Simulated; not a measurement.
# SiCN (quartet): PBE0, B3LYP over a scan of the distance N2–Si3, cc-pVDZ

Aim: run SiCN (quartet) with these functionals over a scan of the distance N2–Si3, and hold them against the top wave-function level at the same points.

Computed with an electronic-structure code, Gaussian basis. Level: cc-pVDZ, all electrons in the functionals.

To be run: PBE0, B3LYP, at 1.370 Å; 1.523 Å; 1.708 Å; 1.900 Å; 2.107 Å; 2.350 Å; 2.675 Å; 3.082 Å; 3.669 Å; 4.610 Å; 5.698 Å.

25 further runs of the same task are left out: 5 for a known fault of the program, 2 for a mislabelled method, 11 that didn't finish, 7 set aside as unsound or not needed.

### Step 1. The geometry

The geometry derives from a PBE0/def2-TZVP stationary point (not a proven minimum). One bond is set to the value named and the two fragments are kept rigid.

3 atoms, charge 0, spin multiplicity 4.

Atoms are counted from 1 here; the program's logs count them from 0.

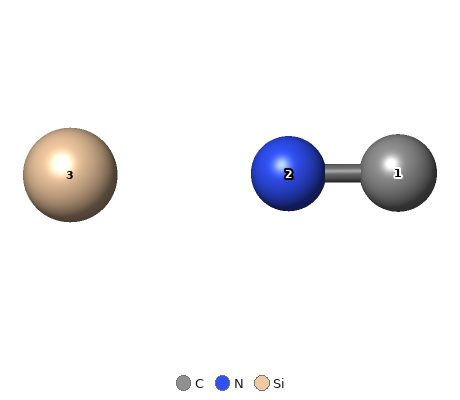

The geometry (carbon grey, nitrogen blue, silicon light orange); atoms are numbered from 1 in the order of the file.

No dispersion term is added. B3LYP takes the VWN-RPA correlation.

The geometry shown and the zero of energy belong to the point 2.350 Å. The yardstick, RCCSDT(Q), and other wave-function levels (R restricted, U unrestricted, valence and pair active spaces) come from earlier runs.

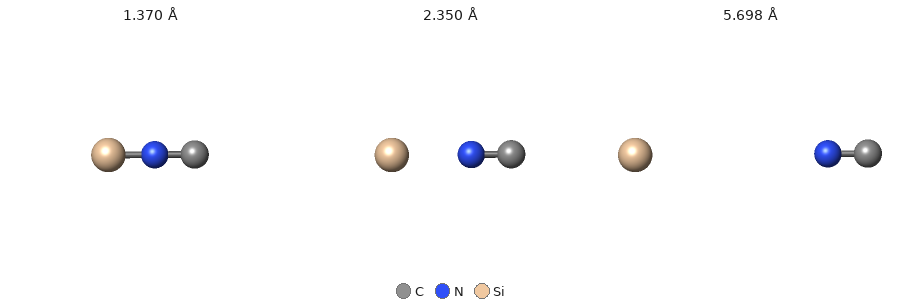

Three points of the scan; sticks are drawn by distance.

### Step 2. PBE0, 1.370 Å

The input, in.yaml:

```yaml
crystal:
  periodic: [false, false, false]
  atoms:
    - {symbol: C, position_ang: [0.000000, 0.000000, -1.244067]}
    - {symbol: N, position_ang: [0.000000, 0.000000, -0.062967]}
    - {symbol: Si, position_ang: [0.000000, 0.000000, 1.307033]}
basis:
  gaussian: {orbitals: cc-pVDZ}
magnetization: {spin_polarized: true, initial_magnetization: 3}
hamiltonian: {xc: {name: PBE0}}
output: {forces: true, orbitals: {seedname: orbitals}}
```

Started as:

```bash
$ dft run in.yaml --threads 1 --pin off --events-out ev --progress --plain --max-ram 2393MiB
```

Standard output:

```text
Functional definition: PBE0
  name "PBE0"
  cite "Adamo & Barone, J. Chem. Phys. 110, 6158 (1999) doi:10.1063/1.478522"
  cite "Perdew, Burke & Ernzerhof, Phys. Rev. Lett. 77, 3865 (1996) doi:10.1103/PhysRevLett.77.3865"
  parent pbe
  parameter a = 0.25
  parameter kappa = 0.804
  parameter beta = 0.06672455060314922
  exchange = (1 - a)*pbe_x(kappa = kappa, mu = beta*pi^2/3) + a*exact_x
  correlation = pbe_c(beta = beta)
456 factors; integrals over basis functions are off by at most 9.5e-4 eV
mean field evaluation 1: about -10375.6974 eV, gradient 4.7e1 eV
mean field evaluation 2: about -10294.7584 eV, gradient 1.2e2 eV
mean field evaluation 4: about -10380.4349 eV, gradient 3.5e1 eV
mean field evaluation 8: about -10389.1320 eV, gradient 2.0e0 eV
mean field evaluation 16: about -10389.3310 eV, gradient 7.0e-2 eV
mean field -10389.33101477 eV, -381.8008726513 hartree, gradient 1.5e-5 eV, S^2 3.769993; 0 other end points of the search recorded, 0 dependent functions left out
the calculation of the forces begins
reference -10389.33103523 eV, -381.8008734032 hartree; 15, 12 occupied and 31, 34 virtual orbitals, 456 factors
Total energy: -10389.33103523 eV, -381.8008734032 hartree
Atom 0 at     0.000000     0.000000    -1.244067 Å, force    -0.000000     0.000000    -3.985740 eV/Å
Atom 1 at     0.000000     0.000000    -0.062967 Å, force     0.000000    -0.000000   -19.792385 eV/Å
Atom 2 at     0.000000     0.000000     1.307033 Å, force    -0.000000    -0.000000    23.778126 eV/Å
Dipole moment:    -0.000000     0.000000     0.622038 e Å
```

It took 1 s on 1 thread of Intel Xeon 6975P-C, shared host.

From the report: ⟨S²⟩ of the determinant 3.770 (pure quartet: 3.75).

### Step 3. PBE0, 1.523 Å

The input, in.yaml:

```yaml
crystal:
  periodic: [false, false, false]
  atoms:
    - {symbol: C, position_ang: [0.000000, 0.000000, -1.295067]}
    - {symbol: N, position_ang: [0.000000, 0.000000, -0.113967]}
    - {symbol: Si, position_ang: [0.000000, 0.000000, 1.409033]}
basis:
  gaussian: {orbitals: cc-pVDZ}
magnetization: {spin_polarized: true, initial_magnetization: 3}
hamiltonian: {xc: {name: PBE0}}
output: {orbitals: {seedname: orbitals}}
```

The command is unchanged.

Standard output:

```text
Functional definition: PBE0
  name "PBE0"
  cite "Adamo & Barone, J. Chem. Phys. 110, 6158 (1999) doi:10.1063/1.478522"
  cite "Perdew, Burke & Ernzerhof, Phys. Rev. Lett. 77, 3865 (1996) doi:10.1103/PhysRevLett.77.3865"
  parent pbe
  parameter a = 0.25
  parameter kappa = 0.804
  parameter beta = 0.06672455060314922
  exchange = (1 - a)*pbe_x(kappa = kappa, mu = beta*pi^2/3) + a*exact_x
  correlation = pbe_c(beta = beta)
456 factors; integrals over basis functions are off by at most 9.6e-4 eV
mean field evaluation 1: about -10379.0961 eV, gradient 4.4e1 eV
mean field evaluation 2: about -10290.2277 eV, gradient 1.2e2 eV
mean field evaluation 4: about -10387.8267 eV, gradient 2.3e1 eV
mean field evaluation 8: about -10391.4933 eV, gradient 2.1e0 eV
mean field evaluation 16: about -10391.6895 eV, gradient 9.1e-3 eV
mean field -10391.68948200 eV, -381.8875447234 hartree, gradient 2.2e-5 eV, S^2 3.764775; 2 other end points of the search recorded, 0 dependent functions left out
reference -10391.68950261 eV, -381.8875454808 hartree; 15, 12 occupied and 31, 34 virtual orbitals, 456 factors
Total energy: -10391.68950261 eV, -381.8875454808 hartree
```

Run time: 0.84 s. Hardware: 1 thread of Intel Xeon 6975P-C, shared host.

From the report: ⟨S²⟩ of the determinant 3.765 (pure quartet: 3.75).

### Step 4. PBE0, 1.708 Å

The input, in.yaml:

```yaml
crystal:
  periodic: [false, false, false]
  atoms:
    - {symbol: C, position_ang: [0.000000, 0.000000, -1.356800]}
    - {symbol: N, position_ang: [0.000000, 0.000000, -0.175700]}
    - {symbol: Si, position_ang: [0.000000, 0.000000, 1.532500]}
basis:
  gaussian: {orbitals: cc-pVDZ}
magnetization: {spin_polarized: true, initial_magnetization: 3}
hamiltonian: {xc: {name: PBE0}}
output: {forces: true, orbitals: {seedname: orbitals}}
```

The command is unchanged.

Standard output, shortened:

```text
Functional definition: PBE0
  name "PBE0"
  cite "Adamo & Barone, J. Chem. Phys. 110, 6158 (1999) doi:10.1063/1.478522"
  cite "Perdew, Burke & Ernzerhof, Phys. Rev. Lett. 77, 3865 (1996) doi:10.1103/PhysRevLett.77.3865"
  parent pbe
[...]
456 factors; integrals over basis functions are off by at most 9.7e-4 eV
[...]
mean field -10392.47216180 eV, -381.9163076755 hartree, gradient 3.9e-5 eV, S^2 3.759298; 2 other end points of the search recorded, 0 dependent functions left out
[...]
reference -10392.47218304 eV, -381.9163084561 hartree; 15, 12 occupied and 31, 34 virtual orbitals, 456 factors
Total energy: -10392.47218304 eV, -381.9163084561 hartree
Atom 0 at     0.000000     0.000000    -1.356800 Å, force     0.000000    -0.000000    -1.265838 eV/Å
Atom 1 at     0.000000     0.000000    -0.175700 Å, force    -0.000000     0.000000     0.399036 eV/Å
Atom 2 at     0.000000     0.000000     1.532500 Å, force     0.000000    -0.000000     0.866803 eV/Å
Dipole moment:    -0.000000    -0.000000     0.560387 e Å
```

It took 1.2 s on 1 thread of Intel Xeon 6975P-C, shared host.

From the report: ⟨S²⟩ of the determinant 3.759 (pure quartet: 3.75).

Orbitals, density, ELF and potential are computed afterwards from the orbital file.

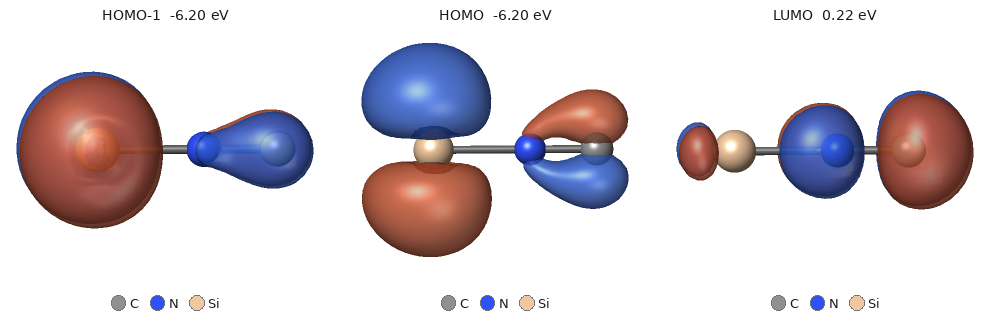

PBE0/cc-pVDZ orbitals (alpha spin) near the gap, drawn at the value that encloses 70 % of each; the two colours are the two signs.

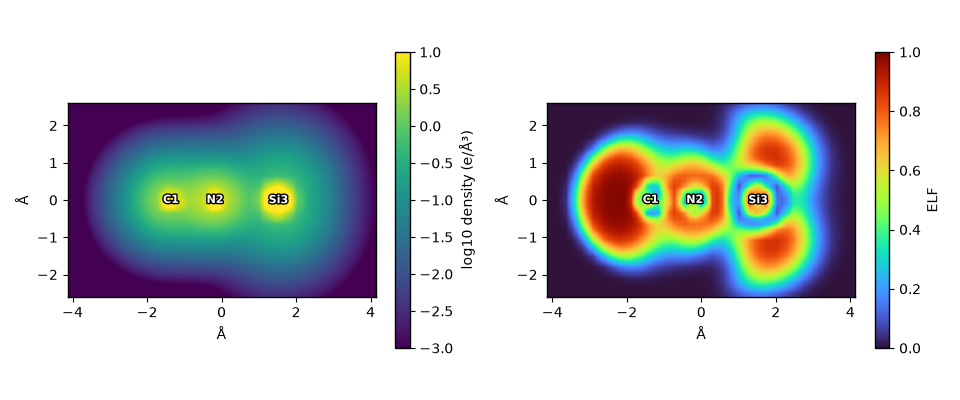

Density (left) and ELF (right) in a plane through or near 3 of the atoms.

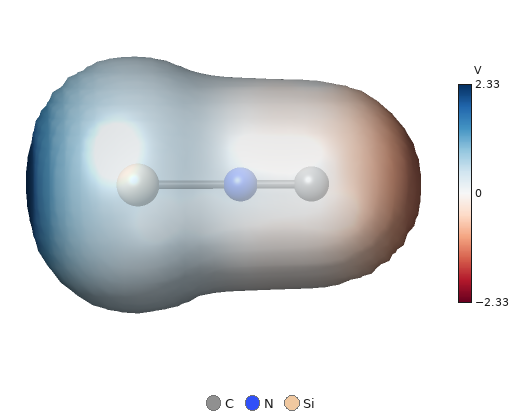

The potential that a unit positive charge feels on the 0.002 e/bohr³ surface, from -1.15 V near C1 to 2.33 V near Si3.

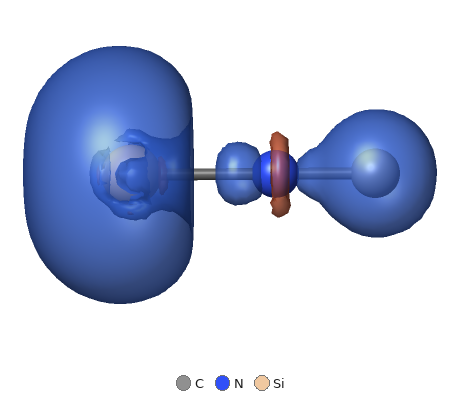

Spin density at ±0.07 e/Å³ (alpha excess blue, beta excess red).

### Step 5. PBE0, 1.900 Å

The input, in.yaml:

```yaml
crystal:
  periodic: [false, false, false]
  atoms:
    - {symbol: C, position_ang: [0.000000, 0.000000, -1.420733]}
    - {symbol: N, position_ang: [0.000000, 0.000000, -0.239633]}
    - {symbol: Si, position_ang: [0.000000, 0.000000, 1.660367]}
basis:
  gaussian: {orbitals: cc-pVDZ}
magnetization: {spin_polarized: true, initial_magnetization: 3}
hamiltonian: {xc: {name: PBE0}}
output: {orbitals: {seedname: orbitals}}
```

The command is unchanged.

Standard output:

```text
Functional definition: PBE0
  name "PBE0"
  cite "Adamo & Barone, J. Chem. Phys. 110, 6158 (1999) doi:10.1063/1.478522"
  cite "Perdew, Burke & Ernzerhof, Phys. Rev. Lett. 77, 3865 (1996) doi:10.1103/PhysRevLett.77.3865"
  parent pbe
  parameter a = 0.25
  parameter kappa = 0.804
  parameter beta = 0.06672455060314922
  exchange = (1 - a)*pbe_x(kappa = kappa, mu = beta*pi^2/3) + a*exact_x
  correlation = pbe_c(beta = beta)
456 factors; integrals over basis functions are off by at most 9.8e-4 eV
mean field evaluation 1: about -10382.8546 eV, gradient 3.8e1 eV
mean field evaluation 2: about -10301.7154 eV, gradient 1.1e2 eV
mean field evaluation 4: about -10391.9185 eV, gradient 5.1e0 eV
mean field evaluation 8: about -10392.1887 eV, gradient 1.2e0 eV
mean field evaluation 16: about -10392.3192 eV, gradient 5.2e-3 eV
mean field -10392.31920858 eV, -381.9106867482 hartree, gradient 8.9e-6 eV, S^2 3.758291; 2 other end points of the search recorded, 0 dependent functions left out
reference -10392.31923005 eV, -381.9106875375 hartree; 15, 12 occupied and 31, 34 virtual orbitals, 456 factors
Total energy: -10392.31923005 eV, -381.9106875375 hartree
```

Run time: 0.96 s. Hardware: 1 thread of Intel Xeon 6975P-C, shared host.

From the report: ⟨S²⟩ of the determinant 3.758 (pure quartet: 3.75).

### Step 6. PBE0, 2.107 Å

The input, in.yaml:

```yaml
crystal:
  periodic: [false, false, false]
  atoms:
    - {symbol: C, position_ang: [0.000000, 0.000000, -1.489733]}
    - {symbol: N, position_ang: [0.000000, 0.000000, -0.308633]}
    - {symbol: Si, position_ang: [0.000000, 0.000000, 1.798367]}
basis:
  gaussian: {orbitals: cc-pVDZ}
magnetization: {spin_polarized: true, initial_magnetization: 3}
hamiltonian: {xc: {name: PBE0}}
output: {orbitals: {seedname: orbitals}}
```

Same command.

Standard output:

```text
Functional definition: PBE0
  name "PBE0"
  cite "Adamo & Barone, J. Chem. Phys. 110, 6158 (1999) doi:10.1063/1.478522"
  cite "Perdew, Burke & Ernzerhof, Phys. Rev. Lett. 77, 3865 (1996) doi:10.1103/PhysRevLett.77.3865"
  parent pbe
  parameter a = 0.25
  parameter kappa = 0.804
  parameter beta = 0.06672455060314922
  exchange = (1 - a)*pbe_x(kappa = kappa, mu = beta*pi^2/3) + a*exact_x
  correlation = pbe_c(beta = beta)
456 factors; integrals over basis functions are off by at most 9.8e-4 eV
mean field evaluation 1: about -10384.8538 eV, gradient 3.2e1 eV
mean field evaluation 2: about -10322.9261 eV, gradient 9.4e1 eV
mean field evaluation 4: about -10391.5442 eV, gradient 5.7e0 eV
mean field evaluation 8: about -10391.7867 eV, gradient 5.6e-1 eV
mean field evaluation 16: about -10391.8922 eV, gradient 2.5e-3 eV
mean field -10391.89215268 eV, -381.8949927335 hartree, gradient 2.4e-5 eV, S^2 3.762709; 2 other end points of the search recorded, 0 dependent functions left out
reference -10391.89217397 eV, -381.8949935159 hartree; 15, 12 occupied and 31, 34 virtual orbitals, 456 factors
Total energy: -10391.89217397 eV, -381.8949935159 hartree
```

It took 0.84 s on 1 thread of Intel Xeon 6975P-C, shared host.

From the report: ⟨S²⟩ of the determinant 3.763 (pure quartet: 3.75).

### Step 7. PBE0, 2.350 Å

The input, in.yaml:

```yaml
crystal:
  periodic: [false, false, false]
  atoms:
    - {symbol: C, position_ang: [0.000000, 0.000000, -1.570733]}
    - {symbol: N, position_ang: [0.000000, 0.000000, -0.389633]}
    - {symbol: Si, position_ang: [0.000000, 0.000000, 1.960367]}
basis:
  gaussian: {orbitals: cc-pVDZ}
magnetization: {spin_polarized: true, initial_magnetization: 3}
hamiltonian: {xc: {name: PBE0}}
output: {orbitals: {seedname: orbitals}}
```

The command is unchanged.

Standard output, shortened:

```text
Functional definition: PBE0
  name "PBE0"
  cite "Adamo & Barone, J. Chem. Phys. 110, 6158 (1999) doi:10.1063/1.478522"
  cite "Perdew, Burke & Ernzerhof, Phys. Rev. Lett. 77, 3865 (1996) doi:10.1103/PhysRevLett.77.3865"
  parent pbe
[...]
456 factors; integrals over basis functions are off by at most 9.8e-4 eV
[...]
mean field -10391.48369647 eV, -381.8799822446 hartree, gradient 4.2e-5 eV, S^2 3.768883; 3 other end points of the search recorded, 0 dependent functions left out
reference -10391.48371843 eV, -381.8799830518 hartree; 15, 12 occupied and 31, 34 virtual orbitals, 456 factors
Total energy: -10391.48371843 eV, -381.8799830518 hartree
```

Wall time 0.93 s (1 thread of Intel Xeon 6975P-C, shared host).

From the report: ⟨S²⟩ of the determinant 3.769 (pure quartet: 3.75).

### Step 8. PBE0, 2.675 Å

The input, in.yaml:

```yaml
crystal:
  periodic: [false, false, false]
  atoms:
    - {symbol: C, position_ang: [0.000000, 0.000000, -1.679067]}
    - {symbol: N, position_ang: [0.000000, 0.000000, -0.497967]}
    - {symbol: Si, position_ang: [0.000000, 0.000000, 2.177033]}
basis:
  gaussian: {orbitals: cc-pVDZ}
magnetization: {spin_polarized: true, initial_magnetization: 3}
hamiltonian: {xc: {name: PBE0}}
output: {forces: true, orbitals: {seedname: orbitals}}
```

Same command.

Standard output, shortened:

```text
Functional definition: PBE0
  name "PBE0"
  cite "Adamo & Barone, J. Chem. Phys. 110, 6158 (1999) doi:10.1063/1.478522"
  cite "Perdew, Burke & Ernzerhof, Phys. Rev. Lett. 77, 3865 (1996) doi:10.1103/PhysRevLett.77.3865"
  parent pbe
[...]
456 factors; integrals over basis functions are off by at most 9.8e-4 eV
[...]
mean field -10391.16800517 eV, -381.8683808032 hartree, gradient 2.5e-5 eV, S^2 3.771211; 2 other end points of the search recorded, 0 dependent functions left out
[...]
reference -10391.16802706 eV, -381.8683816077 hartree; 15, 12 occupied and 31, 34 virtual orbitals, 456 factors
Total energy: -10391.16802706 eV, -381.8683816077 hartree
Atom 0 at     0.000000     0.000000    -1.679067 Å, force     0.000000    -0.000000     1.250312 eV/Å
Atom 1 at     0.000000     0.000000    -0.497967 Å, force    -0.000000    -0.000000    -0.573805 eV/Å
Atom 2 at     0.000000     0.000000     2.177033 Å, force     0.000000     0.000000    -0.676507 eV/Å
Dipole moment:    -0.000000     0.000000    -0.388468 e Å
```

Run time: 0.93 s. Hardware: 1 thread of Intel Xeon 6975P-C, shared host.

From the report: ⟨S²⟩ of the determinant 3.771 (pure quartet: 3.75).

From 2.350 Å: +0.316 eV.

### Step 9. PBE0, 3.082 Å

The input, in.yaml:

```yaml
crystal:
  periodic: [false, false, false]
  atoms:
    - {symbol: C, position_ang: [0.000000, 0.000000, -1.814733]}
    - {symbol: N, position_ang: [0.000000, 0.000000, -0.633633]}
    - {symbol: Si, position_ang: [0.000000, 0.000000, 2.448367]}
basis:
  gaussian: {orbitals: cc-pVDZ}
magnetization: {spin_polarized: true, initial_magnetization: 3}
hamiltonian: {xc: {name: PBE0}}
output: {forces: true, orbitals: {seedname: orbitals}}
```

The command is unchanged.

Standard output, shortened:

```text
Functional definition: PBE0
  name "PBE0"
  cite "Adamo & Barone, J. Chem. Phys. 110, 6158 (1999) doi:10.1063/1.478522"
  cite "Perdew, Burke & Ernzerhof, Phys. Rev. Lett. 77, 3865 (1996) doi:10.1103/PhysRevLett.77.3865"
  parent pbe
[...]
456 factors; integrals over basis functions are off by at most 9.8e-4 eV
[...]
mean field -10390.98103242 eV, -381.8615096816 hartree, gradient 9.1e-6 eV, S^2 3.770391; 2 other end points of the search recorded, 0 dependent functions left out
[...]
reference -10390.98105450 eV, -381.8615104929 hartree; 15, 12 occupied and 31, 34 virtual orbitals, 456 factors
Total energy: -10390.98105450 eV, -381.8615104929 hartree
Atom 0 at     0.000000     0.000000    -1.814733 Å, force    -0.000000     0.000000     1.302995 eV/Å
Atom 1 at     0.000000     0.000000    -0.633633 Å, force     0.000000    -0.000000    -1.003009 eV/Å
Atom 2 at     0.000000     0.000000     2.448367 Å, force     0.000000     0.000000    -0.299986 eV/Å
Dipole moment:    -0.000000     0.000000    -0.397972 e Å
```

It took 1.3 s on 1 thread of Intel Xeon 6975P-C, shared host.

From the report: ⟨S²⟩ of the determinant 3.770 (pure quartet: 3.75).

From 2.350 Å: +0.503 eV.

### Step 10. PBE0, 3.669 Å

The input, in.yaml:

```yaml
crystal:
  periodic: [false, false, false]
  atoms:
    - {symbol: C, position_ang: [0.000000, 0.000000, -2.010400]}
    - {symbol: N, position_ang: [0.000000, 0.000000, -0.829300]}
    - {symbol: Si, position_ang: [0.000000, 0.000000, 2.839700]}
basis:
  gaussian: {orbitals: cc-pVDZ}
magnetization: {spin_polarized: true, initial_magnetization: 3}
hamiltonian: {xc: {name: PBE0}}
output: {orbitals: {seedname: orbitals}}
```

Same command.

Standard output, shortened:

```text
Functional definition: PBE0
  name "PBE0"
  cite "Adamo & Barone, J. Chem. Phys. 110, 6158 (1999) doi:10.1063/1.478522"
  cite "Perdew, Burke & Ernzerhof, Phys. Rev. Lett. 77, 3865 (1996) doi:10.1103/PhysRevLett.77.3865"
  parent pbe
[...]
456 factors; integrals over basis functions are off by at most 9.8e-4 eV
[...]
mean field -10390.87165392 eV, -381.8574900958 hartree, gradient 9.2e-6 eV, S^2 3.768662; 2 other end points of the search recorded, 0 dependent functions left out
reference -10390.87167718 eV, -381.8574909506 hartree; 15, 12 occupied and 31, 34 virtual orbitals, 456 factors
Total energy: -10390.87167718 eV, -381.8574909506 hartree
```

Wall time 1.2 s (1 thread of Intel Xeon 6975P-C, shared host).

From the report: ⟨S²⟩ of the determinant 3.769 (pure quartet: 3.75).

From 2.350 Å: +0.612 eV.

Orbitals, density, ELF and potential are computed afterwards from the orbital file.

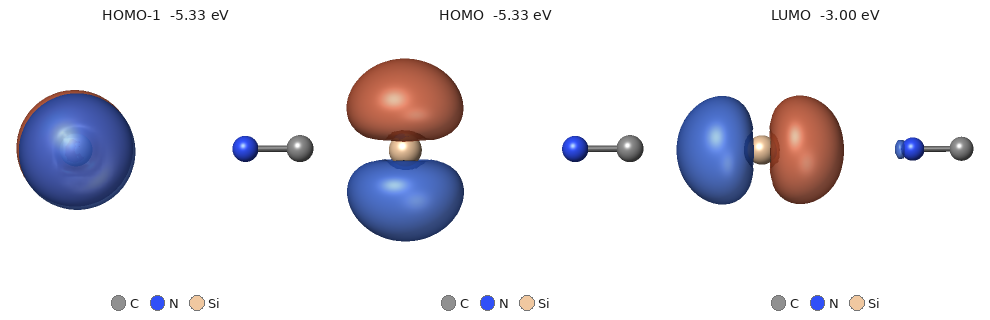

PBE0/cc-pVDZ orbitals (alpha spin) near the gap, drawn at the value that encloses 70 % of each; the two colours are the two signs.

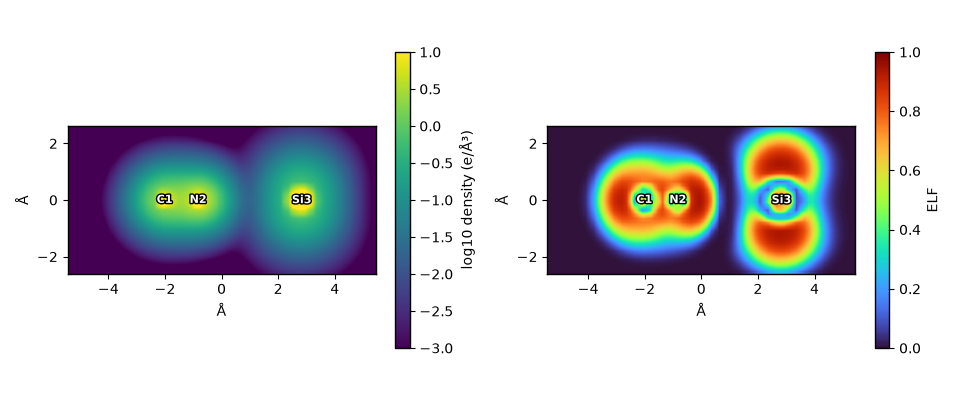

Density (left) and ELF (right) in a plane through or near 3 of the atoms.

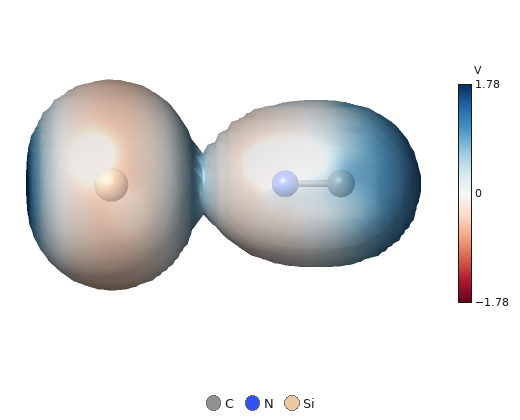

Electrostatic potential on the surface of density 0.002 e/bohr³; red is low, blue high. It runs from -0.45 to 1.78 V.

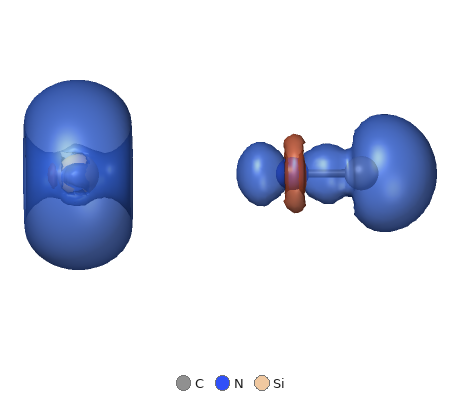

Spin density at ±0.05 e/Å³ (alpha excess blue, beta excess red).

(Continued in part 2 of 2.)
